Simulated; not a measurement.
**C2H2AlO (charge +1): geometry relaxation**

- system: C2H2AlO, charge +1
- method: RKS PBE0-D4/def2-TZVP

Figures and captions count atoms from 1; the log counts them from 0 in places.

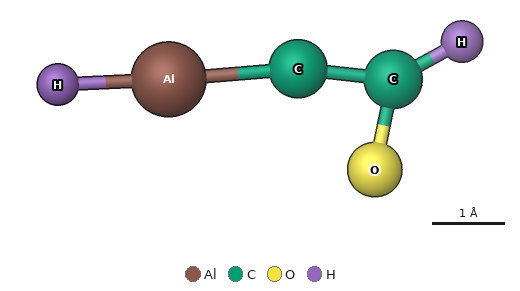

The input geometry (ball-and-stick view, seen on its broad side). Sticks mark near contacts. Bond lengths as drawn: Al–C 1.83 Å, Al–H 1.56 Å, C–C 1.35 Å, C–H 1.11 Å and C–O 1.29 Å.

### Input file
```yaml
crystal:
  periodic: [false, false, false]
  atoms:
    - {symbol: Al, position_ang: [-0.286744, 1.061616, 0.407752]}
    - {symbol: C, position_ang: [0.832045, -0.383960, 0.504914]}
    - {symbol: C, position_ang: [1.438384, -1.587258, 0.548756]}
    - {symbol: O, position_ang: [0.259460, -2.060955, 0.336792]}
    - {symbol: H, position_ang: [2.404061, -2.110744, 0.678149]}
    - {symbol: H, position_ang: [-1.197757, 2.328386, 0.325839]}
basis:
  gaussian: {orbitals: def2-TZVP}
total_charge: 1
hamiltonian: {xc: pbe0, dispersion: d4}
relax: {f_tol: 0.005, max_steps: 200}
```

Command:
```bash
dft run in.yaml --threads 2 --pin off --events-out ev --progress --plain --max-ram 4352MiB
```

### The program's output
```
Functional definition: PBE0
  name "PBE0"
  cite "Adamo & Barone, J. Chem. Phys. 110, 6158 (1999) doi:10.1063/1.478522"
  cite "Perdew, Burke & Ernzerhof, Phys. Rev. Lett. 77, 3865 (1996) doi:10.1103/PhysRevLett.77.3865"
  parent pbe
  parameter a = 0.25
  parameter kappa = 0.804
  parameter beta = 0.06672455060314922
  exchange = (1 - a)*pbe_x(kappa = kappa, mu = beta*pi^2/3) + a*exact_x
  correlation = pbe_c(beta = beta)
878 factors; their error is unknown
mean field evaluation 1: about -10717.1914 eV, gradient 8.3e1 eV
mean field evaluation 2: about -10444.5088 eV, gradient 2.3e2 eV
mean field evaluation 4: about -10723.9244 eV, gradient 6.4e1 eV
mean field evaluation 8: about -10732.2618 eV, gradient 5.4e-1 eV
mean field evaluation 16: about -10732.2792 eV, gradient 1.7e-4 eV
mean field -10732.27918818 eV, -394.4039855654 hartree, gradient 2.7e-5 eV, S^2 0.000000; 0 other end points of the search recorded, 0 dependent functions left out
the calculation of the forces begins
reference -10732.27921836 eV, -394.4039866746 hartree; 17, 17 occupied and 125, 125 virtual orbitals, 878 factors
relax step   1: F+E_penalty+E_count = -10732.36003887 eV  Δ(F+E_penalty+E_count) = +0.000e0 eV  max|allowed force component| = 9.930e-1 eV/Å  Δτ_max = 0.0000 Å  (30 SCF iters, accepted)
these checks for a lower state are left out or cut short: starts, cluster_reference, orbital_swaps, neighbouring_geometries, increment
878 factors; their error is unknown
mean field -10732.31523956 eV, -394.4053104293 hartree, gradient 1.1e-5 eV, S^2 0.000000; 0 other end points of the search recorded, 0 dependent functions left out
the calculation of the forces begins
reference -10732.31526967 eV, -394.4053115358 hartree; 17, 17 occupied and 125, 125 virtual orbitals, 878 factors
relax step   2: F+E_penalty+E_count = -10732.39631463 eV  Δ(F+E_penalty+E_count) = -3.628e-2 eV  max|allowed force component| = 3.813e-1 eV/Å  Δτ_max = 0.0315 Å  (38 SCF iters, accepted)
these checks for a lower state are left out or cut short: starts, cluster_reference, orbital_swaps, neighbouring_geometries, increment
878 factors; their error is unknown
mean field evaluation 32: about -10732.3192 eV, gradient 2.3e-5 eV
mean field -10732.31915142 eV, -394.4054541874 hartree, gradient 2.3e-5 eV, S^2 0.000000; 0 other end points of the search recorded, 0 dependent functions left out
the calculation of the forces begins
reference -10732.31918148 eV, -394.4054552923 hartree; 17, 17 occupied and 125, 125 virtual orbitals, 878 factors
relax step   3: F+E_penalty+E_count = -10732.40035640 eV  Δ(F+E_penalty+E_count) = -4.042e-3 eV  max|allowed force component| = 2.646e-1 eV/Å  Δτ_max = 0.0238 Å  (37 SCF iters, accepted)
these checks for a lower state are left out or cut short: starts, cluster_reference, orbital_swaps, neighbouring_geometries, increment
878 factors; their error is unknown
mean field -10732.32285082 eV, -394.4055901378 hartree, gradient 2.0e-5 eV, S^2 0.000000; 0 other end points of the search recorded, 0 dependent functions left out
the calculation of the forces begins
reference -10732.32288086 eV, -394.4055912420 hartree; 17, 17 occupied and 125, 125 virtual orbitals, 878 factors
relax step   4: F+E_penalty+E_count = -10732.40408699 eV  Δ(F+E_penalty+E_count) = -3.731e-3 eV  max|allowed force component| = 2.605e-1 eV/Å  Δτ_max = 0.0213 Å  (36 SCF iters, accepted)
these checks for a lower state are left out or cut short: starts, cluster_reference, orbital_swaps, neighbouring_geometries, increment
878 factors; their error is unknown
mean field -10732.32394952 eV, -394.4056305142 hartree, gradient 9.2e-6 eV, S^2 0.000000; 0 other end points of the search recorded, 0 dependent functions left out
the calculation of the forces begins
reference -10732.32397953 eV, -394.4056316174 hartree; 17, 17 occupied and 125, 125 virtual orbitals, 878 factors
relax step   5: F+E_penalty+E_count = -10732.40510597 eV  Δ(F+E_penalty+E_count) = -1.019e-3 eV  max|allowed force component| = 1.774e-1 eV/Å  Δτ_max = 0.0187 Å  (37 SCF iters, accepted)
these checks for a lower state are left out or cut short: starts, cluster_reference, orbital_swaps, neighbouring_geometries, increment
878 factors; their error is unknown
mean field -10732.32635867 eV, -394.4057190490 hartree, gradient 9.1e-6 eV, S^2 0.000000; 0 other end points of the search recorded, 0 dependent functions left out
the calculation of the forces begins
reference -10732.32638872 eV, -394.4057201534 hartree; 17, 17 occupied and 125, 125 virtual orbitals, 878 factors
relax step   6: F+E_penalty+E_count = -10732.40731717 eV  Δ(F+E_penalty+E_count) = -2.211e-3 eV  max|allowed force component| = 9.787e-2 eV/Å  Δτ_max = 0.0276 Å  (35 SCF iters, accepted)
these checks for a lower state are left out or cut short: starts, cluster_reference, orbital_swaps, neighbouring_geometries, increment
878 factors; their error is unknown
mean field -10732.32697724 eV, -394.4057417810 hartree, gradient 9.2e-6 eV, S^2 0.000000; 0 other end points of the search recorded, 0 dependent functions left out
the calculation of the forces begins
reference -10732.32700727 eV, -394.4057428845 hartree; 17, 17 occupied and 125, 125 virtual orbitals, 878 factors
relax step   7: F+E_penalty+E_count = -10732.40783873 eV  Δ(F+E_penalty+E_count) = -5.216e-4 eV  max|allowed force component| = 1.559e-1 eV/Å  Δτ_max = 0.0373 Å  (36 SCF iters, accepted)
these checks for a lower state are left out or cut short: starts, cluster_reference, orbital_swaps, neighbouring_geometries, increment
878 factors; their error is unknown
mean field evaluation 64: about -10732.3274 eV, gradient 1.8e-4 eV
mean field -10732.32736655 eV, -394.4057560881 hartree, gradient 8.8e-6 eV, S^2 0.000000; 0 other end points of the search recorded, 0 dependent functions left out
the calculation of the forces begins
reference -10732.32739659 eV, -394.4057571918 hartree; 17, 17 occupied and 125, 125 virtual orbitals, 878 factors
relax step   8: F+E_penalty+E_count = -10732.40827952 eV  Δ(F+E_penalty+E_count) = -4.408e-4 eV  max|allowed force component| = 1.396e-1 eV/Å  Δτ_max = 0.0090 Å  (37 SCF iters, accepted)
these checks for a lower state are left out or cut short: starts, cluster_reference, orbital_swaps, neighbouring_geometries, increment
878 factors; their error is unknown
mean field -10732.32774152 eV, -394.4057698677 hartree, gradient 9.3e-6 eV, S^2 0.000000; 0 other end points of the search recorded, 0 dependent functions left out
the calculation of the forces begins
reference -10732.32777155 eV, -394.4057709714 hartree; 17, 17 occupied and 125, 125 virtual orbitals, 878 factors
relax step   9: F+E_penalty+E_count = -10732.40859692 eV  Δ(F+E_penalty+E_count) = -3.174e-4 eV  max|allowed force component| = 5.413e-2 eV/Å  Δτ_max = 0.0129 Å  (35 SCF iters, accepted)
these checks for a lower state are left out or cut short: starts, cluster_reference, orbital_swaps, neighbouring_geometries, increment
878 factors; their error is unknown
mean field -10732.32776826 eV, -394.4057708507 hartree, gradient 9.1e-6 eV, S^2 0.000000; 0 other end points of the search recorded, 0 dependent functions left out
the calculation of the forces begins
reference -10732.32779830 eV, -394.4057719544 hartree; 17, 17 occupied and 125, 125 virtual orbitals, 878 factors
relax step  10: F+E_penalty+E_count = -10732.40862818 eV  Δ(F+E_penalty+E_count) = -3.126e-5 eV  max|allowed force component| = 1.247e-2 eV/Å  Δτ_max = 0.0015 Å  (37 SCF iters, accepted)
these checks for a lower state are left out or cut short: starts, cluster_reference, orbital_swaps, neighbouring_geometries, increment
878 factors; their error is unknown
mean field -10732.32776793 eV, -394.4057708385 hartree, gradient 9.0e-6 eV, S^2 0.000000; 0 other end points of the search recorded, 0 dependent functions left out
the calculation of the forces begins
reference -10732.32779796 eV, -394.4057719422 hartree; 17, 17 occupied and 125, 125 virtual orbitals, 878 factors
relax step  11: F+E_penalty+E_count = -10732.40863236 eV  Δ(F+E_penalty+E_count) = -4.173e-6 eV  max|allowed force component| = 1.021e-3 eV/Å  Δτ_max = 0.0007 Å  (36 SCF iters, accepted)
878 factors; their error is unknown
mean field evaluation 96: about -10717.8063 eV, gradient 8.1e1 eV
```

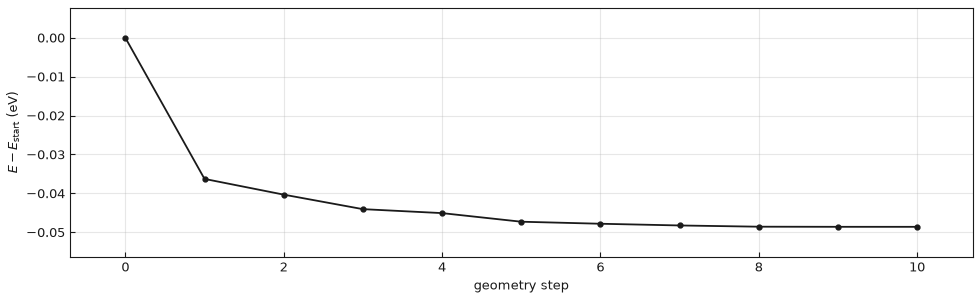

Progress of the relaxation, step by step (the first geometry is step 0 here and step 1 in the log).

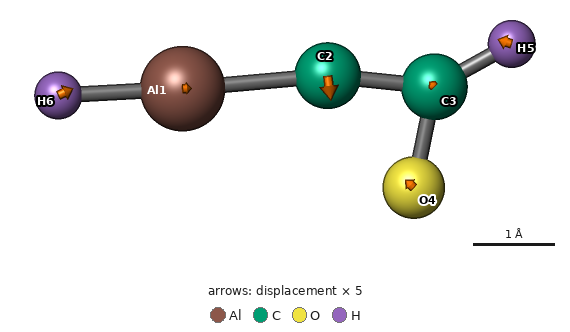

The starting structure with the displacements as orange arrows, magnified 5 times (ball-and-stick view, seen on its broad side). The two geometries are laid on each other by the best rigid fit. Over 10 geometry steps the energy falls by 0.049 eV. The largest force component goes from 0.99 to 0.001 eV/Å. The atom that moves furthest after the best rigid fit is C2 (0.065 Å). Largest moves by element: C 0.065 Å, H 0.043 Å, O 0.030 Å, Al 0.025 Å. Among the contacts that change: C2–C3 1.348 → 1.321 Å, Al1–C2 1.831 → 1.810 Å, C3–H5 1.106 → 1.085 Å, Al1–H6 1.562 → 1.547 Å. Among the angles that change: Al1–C2–C3 169.0° → 174.2°, C2–C3–O4 84.9° → 81.2°, C2–C3–H5 145.0° → 147.7°. (Atoms are counted from 1 in the order of the input.)

```
mean field -10732.32776793 eV, -394.4057708385 hartree, gradient 9.0e-6 eV, S^2 0.000000; 1 other end points of the search recorded, 0 dependent functions left out
the calculation of the forces begins
reference -10732.32779796 eV, -394.4057719422 hartree; 17, 17 occupied and 125, 125 virtual orbitals, 878 factors
Total energy: -10732.40866239 eV, -394.4087436550 hartree
Atom 0 at    -0.272575     1.041566     0.407306 Å, force     0.000691    -0.000177     0.000095 eV/Å
Atom 1 at     0.782748    -0.425575     0.501913 Å, force    -0.000673     0.000275    -0.000432 eV/Å
Atom 2 at     1.442349    -1.568925     0.549437 Å, force     0.000604    -0.000914     0.001021 eV/Å
Atom 3 at     0.264334    -2.031385     0.338685 Å, force     0.000013     0.000296    -0.000190 eV/Å
Atom 4 at     2.394760    -2.073899     0.675858 Å, force    -0.000396     0.000528    -0.000478 eV/Å
Atom 5 at    -1.162167     2.305303     0.329002 Å, force    -0.000240    -0.000008    -0.000017 eV/Å
Dipole moment:     0.006436     0.893275     0.045766 e Å
```

### Trajectory as extended XYZ (Å, eV, eV/Å), 11 frames, from step=1 to step=11
```
6
Properties=species:S:1:pos:R:3:forces:R:3 step=1 energy=-10732.36004
Al   -0.2867    1.0616    0.4078    0.1388  -0.2228   0.0076
C     0.8320   -0.3840    0.5049    0.1598  -0.9930  -0.0094
C     1.4384   -1.5873    0.5488   -0.6670   0.3576  -0.1055
O     0.2595   -2.0610    0.3368    0.8117   0.7154   0.1668
H     2.4041   -2.1107    0.6781   -0.5691   0.3331  -0.0703
H    -1.1978    2.3284    0.3258    0.1259  -0.1903   0.0108
6
Properties=species:S:1:pos:R:3:forces:R:3 step=2 energy=-10732.39631
Al   -0.2778    1.0463    0.4086    0.0947  -0.1231   0.0033
C     0.8386   -0.3854    0.5071   -0.0701  -0.3813  -0.0377
C     1.4332   -1.5769    0.5441   -0.0946   0.0800   0.0356
O     0.2585   -2.0380    0.3388    0.2113   0.3695   0.0400
H     2.3828   -2.0981    0.6774   -0.1516   0.0916  -0.0431
H    -1.1860    2.2992    0.3262    0.0103  -0.0367   0.0019
6
Properties=species:S:1:pos:R:3:forces:R:3 step=3 energy=-10732.40036
Al   -0.2693    1.0367    0.4068    0.0138   0.0132   0.0137
C     0.8440   -0.3862    0.5083   -0.1442  -0.0668   0.0437
C     1.4288   -1.5725    0.5655    0.2646  -0.0319  -0.2059
O     0.2560   -2.0147    0.3343   -0.1210   0.1096   0.0406
H     2.3742   -2.0962    0.6627    0.0090  -0.0345   0.1177
H    -1.1843    2.2801    0.3247   -0.0222   0.0105  -0.0098
6
Properties=species:S:1:pos:R:3:forces:R:3 step=4 energy=-10732.40409
Al   -0.2665    1.0346    0.4096   -0.0041   0.0534  -0.0026
C     0.8468   -0.3860    0.5075   -0.1246   0.0017  -0.0279
C     1.4330   -1.5703    0.5447    0.2605  -0.0641   0.0791
O     0.2525   -2.0051    0.3394   -0.1510   0.0372  -0.0316
H     2.3701   -2.0997    0.6757    0.0460  -0.0446  -0.0153
H    -1.1865    2.2735    0.3252   -0.0269   0.0163  -0.0016
6
Properties=species:S:1:pos:R:3:forces:R:3 step=5 energy=-10732.40511
Al   -0.2520    1.0462    0.4123   -0.0650   0.0432  -0.0120
C     0.8396   -0.3905    0.5070   -0.0533  -0.0404  -0.0185
C     1.4346   -1.5709    0.5451    0.1774   0.0122   0.0665
O     0.2536   -2.0052    0.3395   -0.1731   0.0311  -0.0346
H     2.3693   -2.1012    0.6749    0.1074  -0.0632  -0.0047
H    -1.1955    2.2687    0.3234    0.0066   0.0170   0.0034
6
Properties=species:S:1:pos:R:3:forces:R:3 step=6 energy=-10732.40732
Al   -0.2631    1.0466    0.4094    0.0854  -0.0979   0.0080
C     0.8172   -0.4067    0.5061   -0.0273   0.0838   0.0009
C     1.4446   -1.5697    0.5497    0.0427   0.0294   0.0088
O     0.2564   -2.0004    0.3392   -0.0671  -0.0891  -0.0153
H     2.3822   -2.1044    0.6734   -0.0188   0.0412  -0.0016
H    -1.1878    2.2816    0.3243   -0.0149   0.0326  -0.0007
6
Properties=species:S:1:pos:R:3:forces:R:3 step=7 energy=-10732.40784
Al   -0.2672    1.0450    0.4088    0.0084  -0.0386  -0.0012
C     0.7852   -0.4254    0.5028    0.0068   0.0031   0.0009
C     1.4390   -1.5737    0.5487    0.1559   0.1424   0.0326
O     0.2611   -2.0287    0.3382   -0.0873  -0.0938  -0.0187
H     2.3972   -2.0715    0.6760   -0.0857  -0.0249  -0.0149
H    -1.1658    2.3015    0.3277    0.0019   0.0118   0.0014
6
Properties=species:S:1:pos:R:3:forces:R:3 step=8 energy=-10732.40828
Al   -0.2667    1.0432    0.4084   -0.0151   0.0090  -0.0020
C     0.7926   -0.4203    0.5036    0.0132  -0.0615  -0.0008
C     1.4419   -1.5701    0.5494   -0.1279   0.0106  -0.0203
O     0.2582   -2.0248    0.3380    0.1396   0.0543   0.0251
H     2.3927   -2.0781    0.6753   -0.0114  -0.0192  -0.0025
H    -1.1692    2.2972    0.3275    0.0016   0.0068   0.0006
6
Properties=species:S:1:pos:R:3:forces:R:3 step=9 energy=-10732.40860
Al   -0.2722    1.0421    0.4075   -0.0002  -0.0045  -0.0003
C     0.7815   -0.4267    0.5020   -0.0272   0.0462  -0.0023
C     1.4424   -1.5683    0.5495    0.0417  -0.0541   0.0043
O     0.2651   -2.0326    0.3387   -0.0134   0.0053  -0.0019
H     2.3949   -2.0737    0.6757   -0.0051   0.0117  -0.0003
H    -1.1621    2.3061    0.3289    0.0043  -0.0045   0.0006
6
Properties=species:S:1:pos:R:3:forces:R:3 step=10 energy=-10732.40863
Al   -0.2728    1.0418    0.4073    0.0027  -0.0048   0.0002
C     0.7824   -0.4255    0.5019    0.0057  -0.0125   0.0003
C     1.4423   -1.5690    0.5495   -0.0040   0.0053  -0.0009
O     0.2646   -2.0320    0.3387    0.0008   0.0053   0.0005
H     2.3949   -2.0739    0.6758   -0.0034   0.0042  -0.0001
H    -1.1620    2.3056    0.3290   -0.0019   0.0025  -0.0002
6
Properties=species:S:1:pos:R:3:forces:R:3 step=11 energy=-10732.40863
Al   -0.2726    1.0416    0.4073    0.0007  -0.0002   0.0001
C     0.7827   -0.4256    0.5019   -0.0007   0.0003  -0.0004
C     1.4423   -1.5689    0.5494    0.0006  -0.0009   0.0010
O     0.2643   -2.0314    0.3387    0.0000   0.0003  -0.0002
H     2.3948   -2.0739    0.6759   -0.0004   0.0005  -0.0005
H    -1.1622    2.3053    0.3290   -0.0002   0.0000   0.0000
```

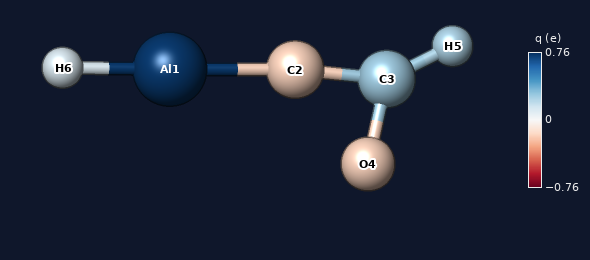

Mulliken charges, as the colour of each atom (ball-and-stick view, seen at a tilt; atoms are numbered from 1 in the order of the input). By element: Al +0.72, C −0.17 to +0.27, O −0.17 and H +0.11 to +0.24 e.

### Results in brief

```tsv
quantity	value
outcome	converged
total energy	−10732.4087 eV
mean-field energy	−10732.3278 eV
dispersion energy	−0.0809 eV
SCF solution under orbital rotations	stable
largest force (length of the vector) at the end	0.001 eV/Å
hardware	2 threads of Arm Neoverse V1, 95 GiB of memory available, shared host
wall time	31 s (CPU time 58 s)
peak memory	0.25 GiB
```
